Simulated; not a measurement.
## LiNbF6 (R-3): V_F, q = +1

Wanted: the geometry of V_F at charge +1 in LiNbF6 (R-3), and the states that it brings. We take a cell of 64 host atoms with 1 F taken out.

Program: an electronic-structure code. Level of theory: plane-wave PAW DFT, PBEsol; relaxation and single points of a defect supercell at fixed charge in a uniform background. Results are calculated unless marked as measured.

## (1) Starting point

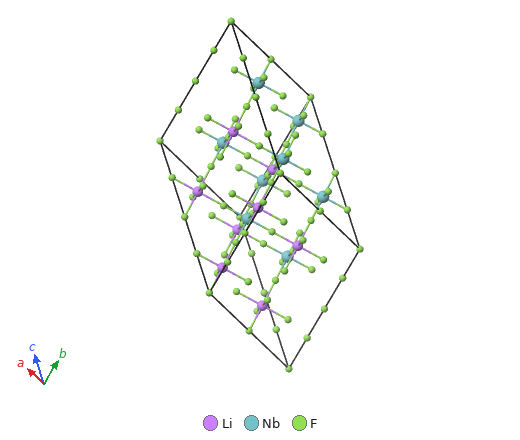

Start, viewed from a free direction; lithium purple, niobium teal, fluorine green. Bonds to atoms that aren't drawn are left out. Some periodic images of atoms are drawn too.

The cell holds 63 atoms: 8 Li, 8 Nb and 47 F. Its edges and angles: a = 11.121 Å, b = 11.121 Å, c = 11.121 Å, α = 60.0°, β = 60.0°, γ = 60.0°. It derives from LiNbF6 (space group R-3). Nearest the centre at fractional (0.379, 0.620, 0.622): Nb57 at 1.90 Å, Li25 at 2.03 Å, F54 at 2.69 Å, F47 at 2.69 Å, F21 at 2.69 Å, F12 at 2.69 Å, F31 at 2.87 Å, F30 at 2.87 Å. The cell carries charge +1.

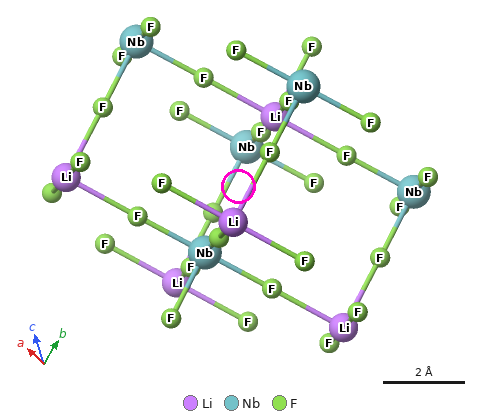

The atoms within 5 Å of the centre. A ring marks the centre wherever it is empty.

Coordinates:

```xyz
63
Lattice="5.5583 3.2091 9.0824 -5.5583 3.2091 9.0824 0.0000 -6.4182 9.0824" Properties=species:S:1:pos:R:3 pbc="T T T"
Li    0.0000    0.0000    6.8118
Nb    0.0000    0.0000    0.0000
F    -1.4406   -0.8177    7.9843
F     0.0121    1.6565    7.9843
F     1.4285   -0.8388    7.9843
F     1.4406    0.8177    5.6393
F    -0.0121   -1.6565    5.6393
F    -1.4285    0.8388    5.6393
Li    0.0000   -3.2091   11.3530
Nb    0.0000   -3.2091    4.5412
F    -1.4406   -4.0268   12.5255
F     0.0121   -1.5526   12.5255
F     1.4285   -4.0478   12.5255
F     1.4406   -2.3914   10.1805
F    -0.0121   -4.8656   10.1805
F    -1.4285   -2.3703   10.1805
Li   -2.7791    1.6045   11.3530
Nb   -2.7791    1.6045    4.5412
F    -4.2198    0.7868   12.5255
F    -2.7670    3.2610   12.5255
F    -1.3507    0.7658   12.5255
F    -1.3385    2.4223   10.1805
F    -2.7913   -0.0519   10.1805
F    -4.2076    2.4433   10.1805
Li   -2.7791   -1.6045   15.8942
Nb   -2.7791   -1.6045    9.0824
F    -4.2198   -2.4223   17.0667
F    -2.7670    0.0519   17.0667
F    -1.3507   -2.4433   17.0667
F    -2.7913   -3.2610   14.7217
F    -4.2076   -0.7658   14.7217
Li    2.7791    1.6045   11.3530
Nb    2.7791    1.6045    4.5412
F     1.3385    0.7868   12.5255
F     2.7913    3.2610   12.5255
F     4.2076    0.7658   12.5255
F     4.2198    2.4223   10.1805
F     2.7670   -0.0519   10.1805
F     1.3507    2.4433   10.1805
Li    2.7791   -1.6045   15.8942
Nb    2.7791   -1.6045    9.0824
F     1.3385   -2.4223   17.0667
F     2.7913    0.0519   17.0667
F     4.2076   -2.4433   17.0667
F     4.2198   -0.7868   14.7217
F     2.7670   -3.2610   14.7217
F     1.3507   -0.7658   14.7217
Li    0.0000    3.2091   15.8942
Nb    0.0000    3.2091    9.0824
F    -1.4406    2.3914   17.0667
F     0.0121    4.8656   17.0667
F     1.4285    2.3703   17.0667
F     1.4406    4.0268   14.7217
F    -0.0121    1.5526   14.7217
F    -1.4285    4.0478   14.7217
Li    0.0000    0.0000   20.4355
Nb    0.0000    0.0000   13.6236
F    -1.4406   -0.8177   21.6080
F     0.0121    1.6565   21.6080
F     1.4285   -0.8388   21.6080
F     1.4406    0.8177   19.2629
F    -0.0121   -1.6565   19.2629
F    -1.4285    0.8388   19.2629
```

Screening for the image-charge correction: ε∞ = 2.11, ε0 = 6.37, from a response run on this crystal (DFPT, PBEsol) at that run's own cell.

The cell's shortest repeat is 11.1 Å.

## (2) Geometry, PBEsol

Each atom starts 0.05 Å or so off its site in a random direction. Forces are taken at one point at (¼, ¼, ¼). The cell holds 1 electron fewer than the neutral one, with a uniform background that keeps it neutral on the whole.

qp1.relax/input.yaml

```yaml
crystal:
  lattice:
    - [2.77914158, 1.60453816, 4.54121163]
    - [-2.77914158, 1.60453816, 4.54121163]
    - [0.0, -3.20907626, 4.54121165]
  atoms:
    - { symbol: Li, position: [0.5, 0.5, 0.5] }
    - { symbol: Nb, position: [0.0, 0.0, 0.0] }
    - { symbol: F, position: [0.2419393, 0.76031231, 0.7559414] }
    - { symbol: F, position: [0.76031231, 0.7559414, 0.2419393] }
    - { symbol: F, position: [0.7559414, 0.2419393, 0.76031231] }
    - { symbol: F, position: [0.7580607, 0.23968769, 0.2440586] }
    - { symbol: F, position: [0.23968769, 0.2440586, 0.7580607] }
    - { symbol: F, position: [0.2440586, 0.7580607, 0.23968769] }
  supercell: [2, 2, 2]
  defects: [{ vacancy: 29 }]
total_charge: 1
basis:
  ecutwfc: 420
  xc_grid: 2
hamiltonian:
  xc: pbesol
kpoints:
  mp_grid: { grid: [1, 1, 1], shift: [0.25, 0.25, 0.25] }
scf:
  occupations: { method: fixed }
  max_iter: 80
output:
  forces: true
  charged_corrections: { epsilon: 2.11, static_epsilon: 6.37 }
relax:
  f_tol: 0.02
  max_steps: 80
  random_displacement: { amplitude: 0.05, seed: 7293 }
checkpoint:
  write: "../qp1.relax.run"
  compress: false
  write_wavefunctions: true
  write_every: 100000
```

Command:

```bash
$ dft run input.yaml --threads 4 --pin off --max-ram 7536MiB --backend cpu --events-out ev --progress --plain --runs-dir out
```

Numbers of over 12 decimals in the logs are rounded to 6 here.

The log of the run:

```text
[... repeated set-up lines and file paths are left out, and long positions are rounded to six places ...]
Engine: dft, aarch64-unknown-linux-gnu
Pseudopotentials: kind: paw
Pseudopotential: Li, paw, valence charge 3, recommended cutoff 420 eV (normal), Li.paw
Pseudopotential: Nb, paw, valence charge 13, recommended cutoff 420 eV (normal), Nb.paw
Pseudopotential: F, paw, valence charge 7, recommended cutoff 420 eV (normal), F.paw
Functional definition: PBEsol
  exchange = pbesol_x
  correlation = pbesol_c
Crystal: 63 atoms, lattice volume = 972.017 Å³
Basis set: ecut = 420 eV, 18907 PW (Γ), exchange–correlation on 150×150×150 points (8 copies of the dense FFT grid, shifted against one another)
Bands: 291, of which v1, the nominal top of the filled ones, is band 228 counted from 1 (227 counted from 0)
Symmetry: 1 space group operations
k-points: 1
Non-local potential: Li, projectors of the file, l = 0: 3, l = 1: 2, l = 2: 1
Non-local potential: Nb, projectors of the file, l = 0: 3, l = 1: 2, l = 2: 2, l = 3: 1
Non-local potential: F, projectors of the file, l = 0: 2, l = 1: 2, l = 2: 1
PAW form: soft (Blöchl's): semilocal exchange-correlation on the pseudo side does not see the compensation charge
PAW frozen core: Nb, regenerated for the run's functional, and the local potential with it (the file was generated under x = pbe(κ = 0.804, μ = 0.219515), c = pbe(β = 0.066725))
PAW frozen core: F, regenerated for the run's functional, and the local potential with it (the file was generated under x = pbe(κ = 0.804, μ = 0.219515), c = pbe(β = 0.066725))
PAW one-centre angular grid: Li, 110 points (default); XC on 64 Gauss nodes
PAW one-centre angular grid: Nb, 590 points (default); XC on 64 Gauss nodes
PAW one-centre angular grid: F, 110 points (default); XC on 64 Gauss nodes
Initial density: superposition of atomic densities (neutral atoms scaled as one to the charged cell's electrons: chi_scale 0, normalization atom), corrected by the library's trained network
Initial wavefunctions: pseudopotential atomic-orbital guess
Functional: x = pbesol(κ = 0.804, μ = 0.123457), c = pbesol(β = 0.046)
SCF iter   1: F=—  HF=-75275.576287 eV  |F-HF|=—  |Δ(HF+E_count)|=         —  Δρ=9.06e-3  dr2=1.06e0  ethr=1.77e-3  ⟨swp⟩=5.0  Hψ=1068  notcnv=0  defer=61
preconditioner: auto → Resta (q_TF=auto, 2.405 Å⁻¹)  ε∞=3.5  [insulator: Δε(μ)=3.775 eV  Ē_g=14.720 eV  n_scr=258 (ndim 8)  ℏωp=23.1 eV  f_vac=0.292  ε∞_Penn≈3.5]
SCF iter   2: F=—  HF=-75275.346261 eV  |F-HF|=—  |Δ(HF+E_count)|=   2.30e-1  Δρ=3.74e-3  dr2=1.67e-1  ethr=2.31e-4  ⟨swp⟩=2.0  Hψ=434  notcnv=0  defer=61
SCF iter   3: F=—  HF=-75275.307878 eV  |F-HF|=—  |Δ(HF+E_count)|=   3.84e-2  Δρ=1.28e-3  dr2=5.58e-2  ethr=3.66e-5  ⟨swp⟩=2.0  Hψ=375  notcnv=0  defer=61
SCF iter   4: F=—  HF=-75275.288594 eV  |F-HF|=—  |Δ(HF+E_count)|=   1.93e-2  Δρ=5.55e-4  dr2=1.44e-2  ethr=1.22e-5  ⟨swp⟩=2.0  Hψ=516  notcnv=0  defer=61
SCF iter   5: F=—  HF=-75275.283449 eV  |F-HF|=—  |Δ(HF+E_count)|=   5.14e-3  Δρ=6.22e-4  dr2=3.66e-3  ethr=3.17e-6  ⟨swp⟩=3.0  Hψ=446  notcnv=0  defer=61
SCF iter   6: F=—  HF=-75275.283886 eV  |F-HF|=—  |Δ(HF+E_count)|=   4.37e-4  Δρ=1.68e-4  dr2=3.53e-4  ethr=8.03e-7  ⟨swp⟩=2.0  Hψ=492  notcnv=0  defer=61
SCF iter   7: F=—  HF=-75275.283976 eV  |F-HF|=—  |Δ(HF+E_count)|=   8.94e-5  Δρ=8.68e-5  dr2=6.80e-5  ethr=7.75e-8  ⟨swp⟩=2.0  Hψ=402  notcnv=0  defer=61
SCF iter   8: F=—  HF=-75275.283989 eV  |F-HF|=—  |Δ(HF+E_count)|=   1.33e-5  Δρ=3.15e-5  dr2=1.03e-5  ethr=1.49e-8  ⟨swp⟩=2.0  Hψ=439  notcnv=0  defer=61
SCF iter   9: F=-75275.284000 eV  HF=-75275.283998 eV  |F-HF|=1.31e-6  |Δ(HF+E_count)|=   9.30e-6  Δρ=8.93e-6  dr2=9.67e-7  ethr=2.19e-9  ⟨swp⟩=3.0  Hψ=751  notcnv=0
SCF 1 converged in 9 iterations: F = -75275.284000 eV  dr2 = 9.67e-7
  greatest PAW one-centre occupation: 1.000 electrons in one spin orbital (limit 2), on the Li atom at site 16 (counted from 0), in its partial waves of l = 0
relax step   1: F+E_penalty+E_count = -75275.28399962 eV  Δ(F+E_penalty+E_count) = +0.000e0 eV  max|allowed force component| = 4.845e0 eV/Å  Δτ_max = 0.0000 Å  (9 SCF iters, dr2 threshold 1.00e-5 eV, accepted)
[... the SCF cycles and remarks between the steps are left out from here to the last step ...]
relax step   2: F+E_penalty+E_count = -75276.73882538 eV  Δ(F+E_penalty+E_count) = -1.455e0 eV  max|allowed force component| = 1.836e0 eV/Å  Δτ_max = 0.1588 Å  (7 SCF iters, dr2 threshold 1.00e-4 eV, accepted)
relax step   3: F+E_penalty+E_count = -75277.20764409 eV  Δ(F+E_penalty+E_count) = -4.688e-1 eV  max|allowed force component| = 9.738e-1 eV/Å  Δτ_max = 0.1632 Å  (7 SCF iters, dr2 threshold 1.00e-4 eV, accepted)
relax step   4: F+E_penalty+E_count = -75277.30583099 eV  Δ(F+E_penalty+E_count) = -9.819e-2 eV  max|allowed force component| = 2.704e-1 eV/Å  Δτ_max = 0.0706 Å  (5 SCF iters, dr2 threshold 1.00e-4 eV, accepted)
relax step   5: F+E_penalty+E_count = -75277.32121118 eV  Δ(F+E_penalty+E_count) = -1.538e-2 eV  max|allowed force component| = 2.498e-1 eV/Å  Δτ_max = 0.0678 Å  (7 SCF iters, dr2 threshold 5.64e-6 eV, accepted)
relax step   6: F+E_penalty+E_count = -75277.35918721 eV  Δ(F+E_penalty+E_count) = -3.798e-2 eV  max|allowed force component| = 7.251e-2 eV/Å  Δτ_max = 0.2000 Å  (7 SCF iters, dr2 threshold 4.81e-6 eV, accepted)
relax step   7: F+E_penalty+E_count = -75277.38454486 eV  Δ(F+E_penalty+E_count) = -2.536e-2 eV  max|allowed force component| = 4.032e-1 eV/Å  Δτ_max = 0.1951 Å  (8 SCF iters, dr2 threshold 4.43e-7 eV, accepted)
relax step   8: F+E_penalty+E_count = -75277.42641349 eV  Δ(F+E_penalty+E_count) = -4.187e-2 eV  max|allowed force component| = 6.422e-2 eV/Å  Δτ_max = 0.1345 Å  (7 SCF iters, dr2 threshold 1.37e-5 eV, accepted)
relax step   9: F+E_penalty+E_count = -75277.43089384 eV  Δ(F+E_penalty+E_count) = -4.480e-3 eV  max|allowed force component| = 2.619e-2 eV/Å  Δτ_max = 0.0661 Å  (8 SCF iters, accepted)
relax step  10: F+E_penalty+E_count = -75277.43273133 eV  Δ(F+E_penalty+E_count) = -1.837e-3 eV  max|allowed force component| = 8.596e-2 eV/Å  Δτ_max = 0.0914 Å  (8 SCF iters, accepted)
relax step  11: F+E_penalty+E_count = -75277.43403075 eV  Δ(F+E_penalty+E_count) = -1.299e-3 eV  max|allowed force component| = 5.412e-2 eV/Å  Δτ_max = 0.0276 Å  (5 SCF iters, dr2 threshold 1.23e-6 eV, accepted)
relax step  12: F+E_penalty+E_count = -75277.43765572 eV  Δ(F+E_penalty+E_count) = -3.625e-3 eV  max|allowed force component| = 5.096e-2 eV/Å  Δτ_max = 0.1123 Å  (7 SCF iters, dr2 threshold 1.16e-6 eV, accepted)
relax step  13: F+E_penalty+E_count = -75277.43767637 eV  Δ(F+E_penalty+E_count) = -2.065e-5 eV  max|allowed force component| = 2.672e-1 eV/Å  Δτ_max = 0.1954 Å  (7 SCF iters, dr2 threshold 1.03e-6 eV, accepted)
relax step  14: F+E_penalty+E_count = -75277.44196365 eV  Δ(F+E_penalty+E_count) = -4.287e-3 eV  max|allowed force component| = 6.932e-2 eV/Å  Δτ_max = 0.0517 Å  (5 SCF iters, dr2 threshold 6.33e-5 eV, accepted)
relax step  15: F+E_penalty+E_count = -75277.44428299 eV  Δ(F+E_penalty+E_count) = -2.319e-3 eV  max|allowed force component| = 7.337e-3 eV/Å  Δτ_max = 0.0540 Å  (8 SCF iters, accepted)
relax step  16: F+E_penalty+E_count = -75277.44568504 eV  Δ(F+E_penalty+E_count) = -1.402e-3 eV  max|allowed force component| = 4.156e-2 eV/Å  Δτ_max = 0.1012 Å  (9 SCF iters, accepted)
relax step  17: F+E_penalty+E_count = -75277.44603320 eV  Δ(F+E_penalty+E_count) = -3.482e-4 eV  max|allowed force component| = 2.679e-2 eV/Å  Δτ_max = 0.0398 Å  (7 SCF iters, accepted)
SCF iter   1: F=—  HF=-75277.444550 eV  |F-HF|=—  |Δ(HF+E_count)|=         —  Δρ=4.12e-4  dr2=5.84e-4  ethr=1.01e-6  ⟨swp⟩=5.0  Hψ=744  notcnv=0  defer=61
SCF iter   2: F=—  HF=-75277.444531 eV  |F-HF|=—  |Δ(HF+E_count)|=   1.93e-5  Δρ=2.06e-4  dr2=1.24e-4  ethr=1.28e-7  ⟨swp⟩=2.0  Hψ=410  notcnv=0  defer=61
SCF iter   3: F=—  HF=-75277.444547 eV  |F-HF|=—  |Δ(HF+E_count)|=   1.68e-5  Δρ=9.06e-5  dr2=5.01e-5  ethr=2.73e-8  ⟨swp⟩=2.0  Hψ=444  notcnv=0  defer=58
SCF iter   4: F=—  HF=-75277.446284 eV  |F-HF|=—  |Δ(HF+E_count)|=   1.74e-3  Δρ=1.51e-5  dr2=2.13e-6  ethr=1.10e-8  ⟨swp⟩=2.0  Hψ=451  notcnv=0  defer=58
SCF iter   5: F=—  HF=-75277.446285 eV  |F-HF|=—  |Δ(HF+E_count)|=   6.71e-7  Δρ=5.54e-6  dr2=2.18e-7  ethr=4.67e-10  ⟨swp⟩=2.0  Hψ=447  notcnv=0  defer=58
SCF iter   6: F=-75277.446285 eV  HF=-75277.446285 eV  |F-HF|=3.66e-8  |Δ(HF+E_count)|=   9.00e-8  Δρ=3.62e-6  dr2=9.63e-8  ethr=2.19e-11  ⟨swp⟩=4.0  Hψ=892  notcnv=0
SCF 18 converged in 6 iterations: F = -75277.446285 eV  dr2 = 9.63e-8
relax step  18: F+E_penalty+E_count = -75277.44628488 eV  Δ(F+E_penalty+E_count) = -2.517e-4 eV  max|allowed force component| = 7.089e-3 eV/Å  Δτ_max = 0.0130 Å  (6 SCF iters, accepted)
NSCF: frozen V_eff on 1 k-points
the band table was solved once a step of the walk had ended and its energy, with any forces and stress, was formed, with the checks that follow a solve (1192 applications of the Hamiltonian). They found nothing against the state; [...]
SCF converged after 6 iterations
Free energy (F): -75277.446285 eV
Harris-Foulkes:  -75277.446285 eV  (|F-HF|=3.66e-8)
Internal energy: -75277.446285 eV  (E = F + TS)
E sigma→0 (E₀):  -75277.446285 eV
Fermi energy:    -0.962783 eV
--- Per-component energies (eV) ---
  E_band       = -5737.988056
  E_kinetic    = 12961.856723
  E_local      = -48457.210830  (includes V_loc(G=0)·N_el)
  E_nonlocal   = 4113.729582
  E_hartree    = 18103.312701
  E_xc         = -5146.658620
  E_vxc        = -6534.332462  (∫ρ·V_xc dr)
  E_paw        = -33377.501200  (= ΣΔE_a)
  E_vpaw       = -4028.747416  (= ΣTr[D̂ρ^β])
  E_aug_tail   = 0.096018  (compensation charges beyond the density's cutoff)
  E_ewald      = -23478.575134
  E_core_change = 3.504475  (= ΣΔE_core)
  E_smearing   = -0.000000  (= −TS)
  E_closure    = -0.000000  (closes the sum)
  E_deformation_potential = 9.582379  (in the stress; not in F)
  Σ components = -75277.446285   (vs F -75277.446285, Δ=0.00e0)
--- Forces (eV/Å), atoms counted from 1 ---
  atom   1  Li    -0.00005207     0.00032179     0.00011217
  atom   2  Nb     0.00457748    -0.00065409    -0.00035203
  [... 9 atoms left out ...]
  atom  12  F     -0.00052943    -0.00264867    -0.00205240
  [... 8 atoms left out ...]
  atom  21  F      0.00343443     0.00016613    -0.00031611
  [... 3 atoms left out ...]
  atom  25  Li    -0.00175263     0.00148735    -0.00238327
  [... 2 atoms left out ...]
  atom  28  F      0.00073364    -0.00123341    -0.00196304
  atom  29  F      0.00141028    -0.00174097     0.00307026
  atom  30  F     -0.00039115     0.00010355    -0.00047963
  atom  31  F      0.00150582    -0.00140733     0.00228963
  [... 15 atoms left out ...]
  atom  47  F     -0.00101320     0.00108257    -0.00231392
  [... 6 atoms left out ...]
  atom  54  F     -0.00113898     0.00248396     0.00170111
  [... 2 atoms left out ...]
  atom  57  Nb     0.00264371    -0.00000098     0.00053572
  [... 6 atoms left out ...]
  max |Σ_I F_I| component: 6.71e-5 eV/Å
--- Charged-cell corrections in eV (Makov–Payne, q = +1.000 e, ε = 6.370) ---
  F (periodic)     = -75277.446285  (uncorrected; the corrections below are reported, never added to it)
  E_corr1          = +0.329557  (monopole, q²α_M/2εL)
  F Makov-Payne    = -75277.116728  (F + E_corr1; no measured alignment; for a localised charge, not one spread in a band: unchecked)
  no potential alignment in this run, which stands beside a crystal: run the host's input off dft write-host-input, and read the two finished runs by dft place-levels (neither reads a slab, a wire or a sheet, whose cell leaves a vacuum)
--- Band table (eV) ---
  k-point 0: bands = ["-55.6795", "-54.7236", "-54.5155", "-54.4737", [... 283 left out ...] "11.9286", "11.9834", "12.3110", "12.3674"]
--- Relaxed structure (18 steps of the walk, 18 accepted, 0 SCFs on fresh bases) ---
  F+E_penalty+E_count = -75277.44628488 eV   max|allowed force component| = 7.089e-3 eV/Å
  atoms:
    - { symbol: Li, position: [0.250042, 0.249837, 0.248652] }
    - { symbol: Nb, position: [-0.004326, 0.004483, -0.001369] }
    [... 9 atoms left out ...]
    - { symbol: F, position: [0.408697, 0.352568, 0.606066] }
    [... 8 atoms left out ...]
    - { symbol: F, position: [0.354043, 0.637232, 0.505115] }
    [... 3 atoms left out ...]
    - { symbol: Li, position: [0.231142, 0.770262, 0.758061] }
    [... 2 atoms left out ...]
    - { symbol: F, position: [0.386260, 0.861428, 0.612845] }
    - { symbol: F, position: [0.367010, 0.632697, 0.889319] }
    - { symbol: F, position: [0.129264, 0.622889, 0.868989] }
    - { symbol: F, position: [0.120666, 0.879212, 0.609348] }
    [... 15 atoms left out ...]
    - { symbol: F, position: [0.616071, 0.381840, 0.626109] }
    [... 6 atoms left out ...]
    - { symbol: F, position: [0.635530, 0.602348, 0.378943] }
    [... 2 atoms left out ...]
    - { symbol: Nb, position: [0.522210, 0.477471, 0.489850] }
    [... 6 atoms left out ...]
```

The job ended after 3.8 min (4 threads of Arm Neoverse V1, shared host; peak memory 1.8 GiB; 15 min of CPU time).

Step by step:

```csv
step,energy less that of the first step (eV),largest force component (eV/Å)
1,0.0000,4.8447
2,-1.4548,1.8361
3,-1.9236,0.9738
4,-2.0218,0.2704
5,-2.0372,0.2498
6,-2.0752,0.0725
7,-2.1005,0.4032
8,-2.1424,0.0642
9,-2.1469,0.0262
10,-2.1487,0.0860
11,-2.1500,0.0541
12,-2.1537,0.0510
13,-2.1537,0.2672
14,-2.1580,0.0693
15,-2.1603,0.0073
16,-2.1617,0.0416
17,-2.1620,0.0268
18,-2.1623,0.0071
```

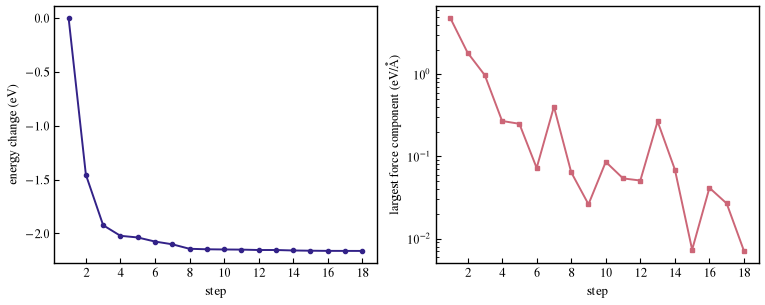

Energy and largest force along the relaxation.

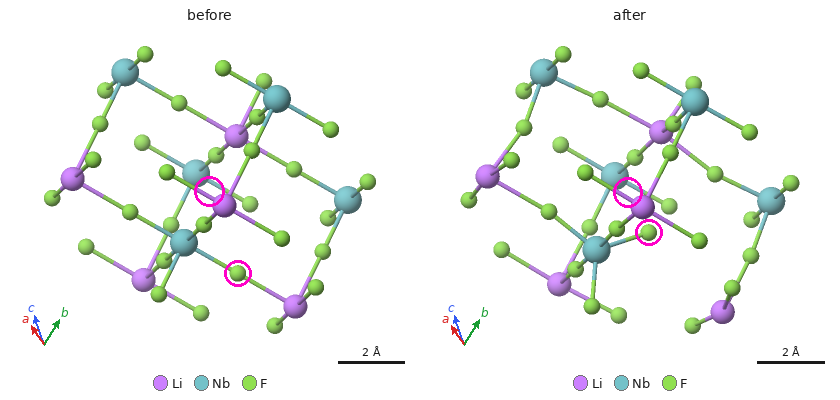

Before and after: the atoms that start within 5 Å of the centre. F21, which moves most, is ringed if it is among them. A ring with no atom in it marks the empty centre.

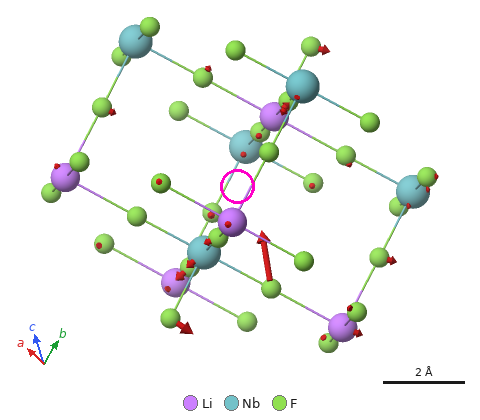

Displacements in the relaxation from the typed sites near the centre, scaled, the mean shift taken out; the longest in the cell stands for 1.37 Å. A ring marks the centre wherever it is empty.

The atoms that moved most (Å, from the sites as typed, ahead of the random displacement, the mean shift of all atoms taken out):

```csv
atom,dx,dy,dz,length
F21,-0.223,-0.827,1.071,1.371
F34,-0.310,0.306,-0.297,0.527
F12,0.300,0.105,-0.102,0.334
F27,-0.248,0.184,-0.087,0.321
F36,-0.267,-0.075,0.123,0.303
F44,-0.215,-0.121,0.152,0.289
Nb57,0.249,0.064,-0.090,0.273
F37,0.182,-0.176,0.092,0.269
```

The largest force component ends at 0.0071 eV/Å, within the tolerance of 0.02 eV/Å. The energy fell by 2.16 eV, counted from the randomly displaced start.

The atoms nearest to the centre after the run:

```csv
atom,distance (Å)
F21,1.364
Nb57,2.160
Li25,2.254
F47,2.641
F28,2.677
F30,2.761
F54,2.781
F31,2.881
F12,2.909
```

(Continued in part 2 of 2.)

[Logs are printed without paths, hosts, clocks, repeated set-up lines and the standing remarks that a program may print on its own settings, such as how far it seeks lower states.]

[Hosts, paths, dates, database ids (printed as entryN), source tags and the programs' standing remarks are cut or masked in the printed files.]

[A defect's name tells the site on which it was built; relaxed atoms can leave that site.]

[For some hosts the program warned that the k-mesh of the response run may be too coarse for force constants and the static dielectric constant; such warnings are not shown here.]
